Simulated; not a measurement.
# Magnetic order in a calculation of GdIn₃

GdIn₃ (space group Pm3̄m, No. 221). Collinear spins, PBEsol+U. Red arrows stand for moments up, blue ones for moments down; the arrows' direction in space is only a way to draw them. Other atoms are drawn small. Thin lines mark a cell that repeats in the calculation.

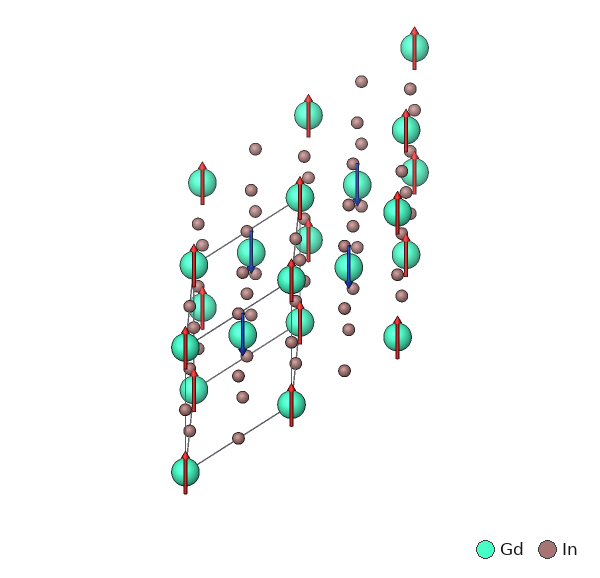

The Gd atoms carry 7.15 μB each, as the program attributes them to the atoms. Counted once each, as many moments point up as down, so the order is antiferromagnetic; the picture shows some atoms more than once. Seen from any one Gd atom, all six Gd at 4.64 Å are antiparallel; all twelve Gd at 6.56 Å are parallel. Whether this order is the lowest in energy takes runs of other orders to tell.

The run (SCF, PBEsol+U, spin-polarised, GdIn3, 8 atoms, k-mesh 4×8×8, cutoff 420 eV) took 6.9 s on 4 threads of Arm Neoverse V2, shared host.
